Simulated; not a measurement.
Al₉N: single-point calculation

The run: single-point calculation of Al₉N (slab, 10 atoms in the cell). Method and program: DFT, RPBE, plane waves, PAW, spin-polarised.

The structure derives from a Materials Project entry. Figures and captions count atoms from 1; the log counts them from 0 in places.

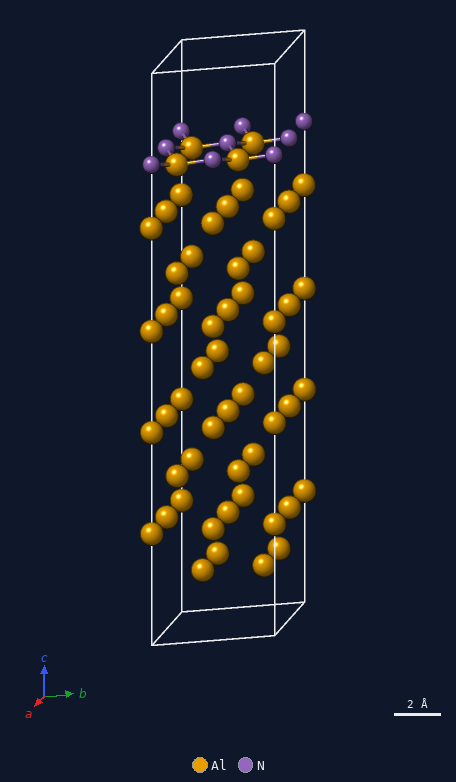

*The structure as given in the input (ball-and-stick view of the 2 × 2 repeat of the cell, with the vacuum cut short, seen slightly off an axis).*

## Summary

| quantity | value |
| --- | --- |
| outcome | converged |
| electrons treated | 32 |
| free energy | −5249.2742 eV |
| Fermi energy | 2.690 eV |
| gap on the k-point mesh | none (metallic) |
| net moment of the cell | 0.00 μB |
| integrated absolute moment | 0.00 μB |
| largest force (length of the vector) | 0.285 eV/Å |
| hardware | 1 thread of Intel Xeon (Granite Rapids), 32 GiB of memory available, shared host |
| wall time | 30 s |
| peak memory | 0.79 GiB |

## Remarks

Settings chosen away from the usual ones: magnetization set to {"spin_polarized": true}; hamiltonian.xc set to rpbe (from pbesol). Warnings of the run: spin is on but no starting moments are given; the state was not tested for a lower one.

## Input file
```yaml
crystal:
  lattice:
    - [2.8362844918, 0.0, 0.0]
    - [-1.4181422459, 2.4562944222, 0.0]
    - [0.0, 0.0, 37.6442989108]
  atoms:
    - { symbol: Al, position: [0.3333333333, 0.6666666667, 0.2257978033] }
    - { symbol: Al, position: [0.0, 0.0, 0.2877072406] }
    - { symbol: Al, position: [0.6666666666, 0.3333333333, 0.3496166779] }
    - { symbol: Al, position: [0.0, 0.0, 0.4115261153] }
    - { symbol: Al, position: [0.3320297092, 0.6640594185, 0.4730752966] }
    - { symbol: Al, position: [-0.0023784046, -0.0047568092, 0.5350834526] }
    - { symbol: Al, position: [0.663774452, 0.327548904, 0.5973694528] }
    - { symbol: Al, position: [-0.0047707535, -0.0095415071, 0.6612438466] }
    - { symbol: Al, position: [0.6614278232, 1.3228556464, 0.7300616258] }
    - { symbol: "N", position: [-0.0051877554, -0.0103755107, 0.7389898849] }
basis:
  ecutwfc: 420
kpoints:
  mp_grid: { grid: [12, 12, 1] }
hamiltonian:
  xc: rpbe
scf:
  occupations: { method: gaussian, width: 0.1 }
output:
  forces: true
  eigenvalues: true
efield:
  axis: 3
  dipole_correction: true
  ramp_width: 0.04
magnetization:
  spin_polarized: true
```

Launched with:
```bash
dft run input.yaml --threads 1 --pin off --max-ram 2560MiB --backend cpu --events-out ev --progress --plain --runs-dir out
```

## Output
```
Engine: dft, x86_64-unknown-linux-gnu
Pseudopotentials: kind: paw
Pseudopotential: Al, paw, valence charge 3, recommended cutoff 420 eV (normal), Al.paw
Pseudopotential: N, paw, valence charge 5, recommended cutoff 420 eV (normal), N.paw
Functional definition: RPBE
  parameter kappa = 0.804
  parameter beta = 0.06672455060314922
  exchange = rpbe_x(kappa = kappa, mu = beta*pi^2/3)
  correlation = pbe_c(beta = beta)
Crystal: 10 atoms, lattice volume = 262.258 Å³
Basis set: ecut = 420 eV, 5189 PW (Γ), exchange–correlation on 40×40×512 points (8 copies of the dense FFT grid, shifted against one another)
Bands: 26, of which v1, the nominal top of the filled ones, is band 16 counted from 1 (15 counted from 0)
Symmetry: 2 space group operations
Space group: Cm (ITA 8), of the structure as read, at distance tolerance 6.4e-5 Å
k-points: 43 of 144 (time reversal used)
Non-local potential: Al, projectors of the file, l = 0: 2, l = 1: 2, l = 2: 1
Non-local potential: N, projectors of the file, l = 0: 2, l = 1: 2, l = 2: 1
PAW form: soft (Blöchl's): semilocal exchange-correlation on the pseudo side does not see the compensation charge
PAW frozen core: Al, regenerated for the run's functional, and the local potential with it (the file was generated under x = pbe(κ = 0.804, μ = 0.2195149727645171), c = pbe(β = 0.06672455060314922))
PAW frozen core: N, regenerated for the run's functional, and the local potential with it (the file was generated under x = pbe(κ = 0.804, μ = 0.2195149727645171), c = pbe(β = 0.06672455060314922))
PAW one-centre angular grid: Al, 110 points (default); XC on 64 Gauss nodes
PAW one-centre angular grid: N, 110 points (default); XC on 64 Gauss nodes
Initial density: superposition of atomic densities (neutral atoms: chi_scale 0, normalization atom)
Initial wavefunctions: pseudopotential atomic-orbital guess
Functional: x = rpbe, c = pbe(β = 0.06672455060314922)
SCF iter   1: F=—  HF=-5254.669550 eV  |F-HF|=—  |Δ(HF+E_count)|=         —  Δρ=3.50e-2 (↑3.50e-2 ↓3.50e-2)  dr2=3.34e1  dr2_m=0.00e0  M=0.000 μB ∫|m|=0.000 μB  β_m=0.30  ethr=3.10e-3  p=0.000 e·Å  D=1.58e-8 V/Å  ΔV_dip=-0.00 eV  dr2_dipole=2.15e1  V_vac-E_F(+/−)=7.03/7.03 eV  ⟨swp⟩=10.2  Hψ=7950  notcnv=0  defer=6
efield: sawtooth ramp at fractional position 0.9624 (placed from the atoms, in the widest stretch of the axis that holds none; the zero of the levels goes with the place), width 0.0400; the density the first Hamiltonian is built on has a dipole p = 0.000 e·Å; the dipole correction subtracts the counter field D = 1.58e-8 V/Å, which shifts the + side's vacuum level by -0.00 eV against the − side's; the planar-averaged density in the ramp window peaks in size at 7.7e-8 e/Å³
preconditioner: auto → LDOS  [metal: Δε(μ)=0.046 eV  Ē_g=8.196 eV  σ=0.100 eV  W_gap=0.25  n_scr=22 (ndim 8)  ℏωp=12.6 eV  f_vac=0.361  D(μ)=2.31/eV (n_scr^D=14)]
spin=Collinear: LDOS preconditioning applied to the charge; magnetization (m = ρ↑ − ρ↓) channel mixes plain (no charge-response kernel on spin).
SCF iter   2: F=—  HF=-5250.217061 eV  |F-HF|=—  |Δ(HF+E_count)|=    4.45e0  Δρ=1.39e-2 (↑1.39e-2 ↓1.39e-2)  dr2=5.36e0  dr2_m=0.00e0  M=0.000 μB ∫|m|=0.000 μB  β_m=0.40  ethr=3.10e-3  p=-0.064 e·Å  D=-4.43e-2 V/Å  ΔV_dip=1.67 eV  dr2_dipole=2.72e0  V_vac-E_F(+/−)=7.32/5.66 eV  ⟨swp⟩=3.3  Hψ=3242  notcnv=0  defer=149
density mixer auto → msr1: a metal under ldos (density of states about μ 0.90 of a free-electron gas's, 22 screened modes)
SCF iter   3: F=—  HF=-5249.393764 eV  |F-HF|=—  |Δ(HF+E_count)|=   8.23e-1  Δρ=6.89e-3 (↑6.89e-3 ↓6.89e-3)  dr2=2.00e0  dr2_m=0.00e0  M=0.000 μB ∫|m|=0.000 μB  β_m=0.62  ethr=3.10e-3  p=-0.096 e·Å  D=-6.62e-2 V/Å  ΔV_dip=2.49 eV  dr2_dipole=1.23e0  V_vac-E_F(+/−)=6.90/4.40 eV  ⟨swp⟩=2.7  Hψ=2518  notcnv=0  defer=153
SCF iter   4: F=—  HF=-5245.429897 eV  |F-HF|=—  |Δ(HF+E_count)|=    3.96e0  Δρ=1.43e-2 (↑1.38e-2 ↓1.43e-2)  dr2=1.47e-1  dr2_m=4.58e-1  M=5.204 μB ∫|m|=5.204 μB  ethr=3.10e-3  p=-0.023 e·Å  D=-1.60e-2 V/Å  ΔV_dip=0.60 eV  dr2_dipole=3.42e-2  V_vac-E_F(+/−)=4.94/4.34 eV  ⟨swp⟩=2.8  Hψ=1722  notcnv=0  defer=145
Mixer restart at iter 4: flushing history
SCF iter   5: F=—  HF=-5248.551212 eV  |F-HF|=—  |Δ(HF+E_count)|=         —  Δρ=1.05e-2 (↑1.05e-2 ↓1.04e-2)  dr2=3.28e-1  dr2_m=2.46e-1  M=1.358 μB ∫|m|=1.376 μB  β_m=0.62  ethr=4.59e-4  p=-0.023 e·Å  D=-1.60e-2 V/Å  ΔV_dip=0.60 eV  dr2_dipole=2.84e-1  V_vac-E_F(+/−)=4.88/4.28 eV  ⟨swp⟩=4.7  Hψ=6291  notcnv=0  defer=292
SCF iter   6: F=—  HF=-5249.033716 eV  |F-HF|=—  |Δ(HF+E_count)|=   4.83e-1  Δρ=5.91e-3 (↑5.84e-3 ↓5.91e-3)  dr2=1.94e-2  dr2_m=8.06e-2  M=0.653 μB ∫|m|=0.667 μB  β_m=0.81  ethr=4.59e-4  p=-0.045 e·Å  D=-3.11e-2 V/Å  ΔV_dip=1.17 eV  dr2_dipole=6.65e-3  V_vac-E_F(+/−)=5.34/4.17 eV  ⟨swp⟩=2.5  Hψ=4241  notcnv=0  defer=246
SCF iter   7: F=—  HF=-5249.254903 eV  |F-HF|=—  |Δ(HF+E_count)|=   2.21e-1  Δρ=2.10e-3 (↑2.10e-3 ↓2.03e-3)  dr2=3.25e-2  dr2_m=8.85e-3  M=0.156 μB ∫|m|=0.164 μB  β_m=0.85  ethr=6.07e-5  p=-0.040 e·Å  D=-2.75e-2 V/Å  ΔV_dip=1.04 eV  dr2_dipole=8.04e-4  V_vac-E_F(+/−)=5.11/4.07 eV  ⟨swp⟩=2.4  Hψ=4031  notcnv=0  defer=246
Mixer restart at iter 7: flushing history
SCF iter   8: F=—  HF=-5249.274841 eV  |F-HF|=—  |Δ(HF+E_count)|=         —  Δρ=2.91e-4 (↑2.91e-4 ↓2.91e-4)  dr2=5.20e-3  dr2_m=0.00e0  M=0.000 μB ∫|m|=0.000 μB  β_m=0.85  ethr=6.07e-5  p=-0.052 e·Å  D=-3.58e-2 V/Å  ΔV_dip=1.35 eV  dr2_dipole=6.90e-4  V_vac-E_F(+/−)=5.43/4.08 eV  ⟨swp⟩=7.7  Hψ=4535  notcnv=0  defer=92
SCF iter   9: F=—  HF=-5249.274698 eV  |F-HF|=—  |Δ(HF+E_count)|=   1.44e-4  Δρ=2.58e-4 (↑2.58e-4 ↓2.58e-4)  dr2=3.74e-3  dr2_m=0.00e0  M=0.000 μB ∫|m|=0.000 μB  β_m=0.66  ethr=1.63e-5  p=-0.048 e·Å  D=-3.33e-2 V/Å  ΔV_dip=1.25 eV  dr2_dipole=1.68e-4  V_vac-E_F(+/−)=5.32/4.07 eV  ⟨swp⟩=2.0  Hψ=1975  notcnv=0  defer=93
SCF iter  10: F=—  HF=-5249.274154 eV  |F-HF|=—  |Δ(HF+E_count)|=   5.43e-4  Δρ=2.73e-5 (↑2.73e-5 ↓2.73e-5)  dr2=5.98e-5  dr2_m=0.00e0  M=0.000 μB ∫|m|=0.000 μB  β_m=0.81  ethr=1.17e-5  p=-0.050 e·Å  D=-3.45e-2 V/Å  ΔV_dip=1.30 eV  dr2_dipole=5.24e-6  V_vac-E_F(+/−)=5.37/4.07 eV  ⟨swp⟩=2.0  Hψ=1321  notcnv=0  defer=93
SCF iter  11: F=—  HF=-5249.274194 eV  |F-HF|=—  |Δ(HF+E_count)|=   3.96e-5  Δρ=8.86e-6 (↑8.86e-6 ↓8.86e-6)  dr2=2.43e-6  dr2_m=0.00e0  M=0.000 μB ∫|m|=0.000 μB  β_m=0.77  ethr=1.87e-7  p=-0.050 e·Å  D=-3.46e-2 V/Å  ΔV_dip=1.30 eV  dr2_dipole=1.36e-8  V_vac-E_F(+/−)=5.37/4.07 eV  ⟨swp⟩=2.0  Hψ=1702  notcnv=0  defer=93
SCF iter  12: F=—  HF=-5249.274194 eV  |F-HF|=—  |Δ(HF+E_count)|=   5.48e-7  Δρ=2.29e-6 (↑2.29e-6 ↓2.29e-6)  dr2=1.88e-7  dr2_m=0.00e0  M=0.000 μB ∫|m|=0.000 μB  β_m=0.82  ethr=7.58e-9  p=-0.050 e·Å  D=-3.47e-2 V/Å  ΔV_dip=1.31 eV  dr2_dipole=7.41e-10  V_vac-E_F(+/−)=5.38/4.07 eV  ⟨swp⟩=2.7  Hψ=1814  notcnv=0  defer=93
iter 13 met the thresholds in force, and the SCF goes on: an eigenvalue changes by 3.30 meV, over its tolerance of 0.50 meV (output.eigenvalues, Limitations)
SCF iter  13: F=-5249.274194 eV  HF=-5249.274194 eV  |F-HF|=1.45e-8  |Δ(HF+E_count)|=   2.77e-8  Δρ=4.99e-7 (↑4.99e-7 ↓4.99e-7)  dr2=1.92e-8  dr2_m=0.00e0  M=0.000 μB ∫|m|=0.000 μB  β_m=0.80  ethr=3.13e-10  p=-0.050 e·Å  D=-3.47e-2 V/Å  ΔV_dip=1.31 eV  dr2_dipole=6.83e-9  V_vac-E_F(+/−)=5.38/4.07 eV  ⟨swp⟩=17.7  Hψ=9303  notcnv=0
iter 14 met the thresholds in force, and the SCF goes on: an eigenvalue changes by 1.24 meV, over its tolerance of 0.50 meV (output.eigenvalues, Limitations)
SCF iter  14: F=-5249.274194 eV  HF=-5249.274194 eV  |F-HF|=8.29e-10  |Δ(HF+E_count)|=   5.54e-9  Δρ=1.69e-7 (↑1.69e-7 ↓1.69e-7)  dr2=1.35e-9  dr2_m=0.00e0  M=0.000 μB ∫|m|=0.000 μB  β_m=1.00  ethr=5.99e-11  p=-0.050 e·Å  D=-3.47e-2 V/Å  ΔV_dip=1.31 eV  dr2_dipole=3.98e-10  V_vac-E_F(+/−)=5.38/4.07 eV  ⟨swp⟩=2.7  Hψ=3286  notcnv=0
Mixer restart at iter 14: flushing history
SCF iter  15: F=-5249.274186 eV  HF=-5249.274194 eV  |F-HF|=8.29e-6  |Δ(HF+E_count)|=   5.89e-8  Δρ=1.91e-6 (↑1.91e-6 ↓1.91e-6)  dr2=4.44e-6  dr2_m=0.00e0  M=0.000 μB ∫|m|=0.000 μB  β_m=1.00  ethr=4.21e-12  p=-0.050 e·Å  D=-3.48e-2 V/Å  ΔV_dip=1.31 eV  dr2_dipole=3.87e-6  V_vac-E_F(+/−)=5.38/4.07 eV  ⟨swp⟩=2.1  Hψ=1693  notcnv=0  κ⁻¹=1.0e0(r=1)
SCF iter  16: F=-5249.274193 eV  HF=-5249.274194 eV  |F-HF|=1.80e-6  |Δ(HF+E_count)|=   3.86e-8  Δρ=1.06e-6 (↑1.06e-6 ↓1.06e-6)  dr2=1.31e-6  dr2_m=0.00e0  M=0.000 μB ∫|m|=0.000 μB  β_m=1.00  ethr=4.21e-12  p=-0.050 e·Å  D=-3.47e-2 V/Å  ΔV_dip=1.31 eV  dr2_dipole=4.99e-7  V_vac-E_F(+/−)=5.38/4.07 eV  ⟨swp⟩=2.0  Hψ=1211  notcnv=0  κ⁻¹=1.3e-2(r=2)
SCF iter  17: F=-5249.274194 eV  HF=-5249.274194 eV  |F-HF|=1.86e-7  |Δ(HF+E_count)|=   1.30e-8  Δρ=5.01e-7 (↑5.01e-7 ↓5.01e-7)  dr2=1.82e-7  dr2_m=0.00e0  M=0.000 μB ∫|m|=0.000 μB  β_m=1.00  ethr=4.21e-12  p=-0.050 e·Å  D=-3.47e-2 V/Å  ΔV_dip=1.31 eV  dr2_dipole=6.64e-9  V_vac-E_F(+/−)=5.38/4.07 eV  ⟨swp⟩=2.3  Hψ=1357  notcnv=0  κ⁻¹=9.2e-4(r=3)
SCF iter  18: F=-5249.274194 eV  HF=-5249.274194 eV  |F-HF|=2.97e-8  |Δ(HF+E_count)|=   3.88e-9  Δρ=2.73e-7 (↑2.73e-7 ↓2.73e-7)  dr2=2.91e-8  dr2_m=0.00e0  M=0.000 μB ∫|m|=0.000 μB  ethr=4.21e-12  p=-0.050 e·Å  D=-3.47e-2 V/Å  ΔV_dip=1.31 eV  dr2_dipole=1.16e-9  V_vac-E_F(+/−)=5.38/4.07 eV  ⟨swp⟩=3.6  Hψ=2280  notcnv=0
SCF 1 converged in 18 iterations: F = -5249.274194 eV  dr2 = 2.91e-8
  greatest PAW one-centre occupation: 0.825 electrons in one spin orbital (limit 2), on the N atom at site 9 (counted from 0), in its partial waves of l = 0
SCF converged after 18 iterations
an eigenvalue changed by more than its tolerance at an iteration that met the thresholds in force, so the SCF went on 2 times, its first undamped step at iteration 14: the last check found none over its tolerance
Magnetization: 0.0000 μB (16.0000 up, 16.0000 down)
Absolute magnetization: 0.0000 μB (∫|ρ↑−ρ↓|)
Spin contamination: 0.0000 ħ² per cell (⟨S²⟩ above its minimum at these occupations)
Per-site moments (μB) at R_I (Å): [(0.0, 1.169967352846553), (0.0, 1.169967352846553), (0.0, 1.169967352846553), (0.0, 1.1688351078001769), (0.0, 1.1688351078001769), (0.0, 1.169967352846553), (0.0, 1.169967352846553), (0.0, 1.169967352846553), (0.0, 0.6895112684653555), (0.0, 0.6895112684653555)]
Free energy (F): -5249.274194 eV
Harris-Foulkes:  -5249.274194 eV  (|F-HF|=2.97e-8)
Internal energy: -5249.262949 eV  (E = F + TS)
E sigma→0 (E₀):  -5249.268571 eV
Entropy (-TS):   -0.011246 eV (-1.125 meV/atom)
Fermi energy:    2.689643 eV
Dipole field:    D = -0.034774 V/Å  (p = -0.050399 e·Å, saw-weighted, corrected)
Work function:   Φ+ = 5.3764 eV   Φ− = 4.0674 eV
Levels:          The Fermi level and band energies are counted from a zero that moves with the ramp; work functions are not
--- Per-component energies (eV) ---
  E_band       = -67.786733
  E_kinetic    = 347.615229
  E_local      = -13069.129435  (includes V_loc(G=0)·N_el)
  E_nonlocal   = 138.545868
  E_hartree    = 6452.412913
  E_xc         = -421.647282
  E_vxc        = -339.377125  (∫ρ·V_xc dr)
  E_paw        = -4361.552575  (= ΣΔE_a)
  E_vpaw       = -51.665089  (= ΣTr[D̂ρ^β])
  E_aug_tail   = 0.000091  (compensation charges beyond the density's cutoff)
  E_efield     = 0.000876  (sawtooth field / dipole correction)
  E_vefield    = 1.406076  (∫n·V_field dr)
  E_ewald      = 5664.665009
  E_core_change = -0.173643  (= ΣΔE_core)
  E_smearing   = -0.011246  (= −TS)
  E_closure    = -0.000000  (closes the sum)
  Σ components = -5249.274194   (vs F -5249.274194, Δ=0.00e0)
--- Forces (eV/Å), atoms counted from 1 ---
  atom   1  Al     0.00000000     0.00000283    -0.17447445
  atom   2  Al     0.00000000     0.00008659     0.04515544
  atom   3  Al    -0.00000000    -0.00108480    -0.00028035
  atom   4  Al    -0.00000000    -0.00195873    -0.00928751
  atom   5  Al     0.00000000     0.00098734     0.00521460
  atom   6  Al    -0.00000000     0.00091538    -0.00069341
  atom   7  Al    -0.00000000    -0.00111434     0.00297031
  atom   8  Al     0.00000000     0.00169654    -0.00695294
  atom   9  Al    -0.00000000     0.01160485    -0.14622538
  atom  10  N      0.00000000    -0.01112747     0.28456935
  max |Σ_I F_I| component: 8.19e-6 eV/Å
--- Band table (eV; the first three rows and the last of 86) ---
  k-point 0 ↑: bands = ["-13.3671", "-8.3823", "-8.0812", "-7.6215", "-6.9936", "-6.2227", "-5.2861", "-4.2096", "-3.0394", "-1.9093", "-0.7436", "0.6232", "1.1486", "1.1495", "2.1235", "3.7155", "5.2542", "6.3700", "7.1193", "7.6750", "7.9249", "8.9753", "9.1933", "10.4177", "10.7935", "12.1163"]
  k-point 1 ↑: bands = ["-13.2633", "-8.2122", "-7.9115", "-7.4524", "-6.8255", "-6.0559", "-5.1211", "-4.0473", "-2.8828", "-1.7573", "-0.6005", "0.6533", "0.8637", "1.0878", "2.2872", "3.8763", "5.4157", "6.5381", "7.2862", "7.8298", "8.0821", "9.1190", "9.3509", "10.5176", "10.8930", "11.1247"]
  k-point 2 ↑: bands = ["-12.9640", "-7.7031", "-7.4036", "-6.9467", "-6.3229", "-5.5576", "-4.6285", "-3.5637", "-2.4193", "-1.3062", "-0.3050", "-0.1111", "0.9277", "1.2323", "2.7340", "4.3201", "5.8502", "7.0043", "7.6167", "8.0504", "8.1264", "8.3071", "8.5521", "8.7154", "9.1812", "9.6059"]
  k-point 42 ↓: bands = ["-11.3912", "-3.8641", "-3.5836", "-3.2221", "-2.9644", "-2.4670", "-1.7635", "-1.0664", "-0.9095", "-0.0593", "0.6703", "1.3537", "1.9614", "2.2039", "2.2916", "2.4083", "2.5026", "2.7619", "3.0525", "3.2680", "3.3824", "4.1026", "4.3406", "4.7400", "5.1606", "5.3013"]
```

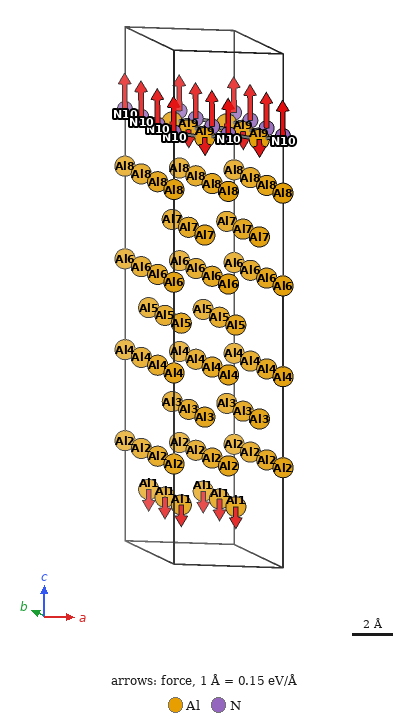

*Forces on the atoms as red arrows (ball-and-stick view of the 2 × 3 repeat of the cell, with the vacuum cut short, seen slightly off an axis; atoms are numbered from 1 in the order of the input); the smallest are left out.*

The largest act on N10 (0.28 eV/Å); Al1 (0.17 eV/Å); Al9 (0.15 eV/Å). The geometry is not a stationary point of this energy.

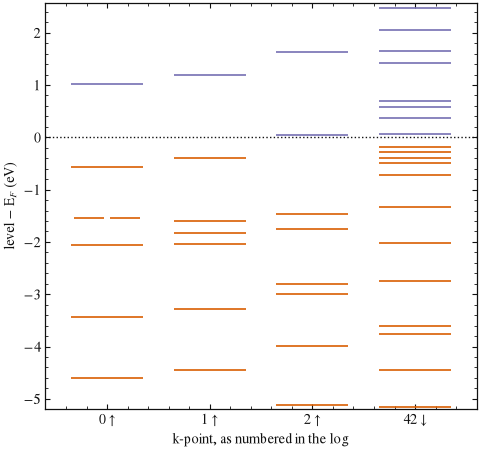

*Kohn–Sham levels near the Fermi level (dotted) at the few k-points that the log prints; levels within 0.02 eV of each other stand side by side.*

The system is metallic on the full mesh.
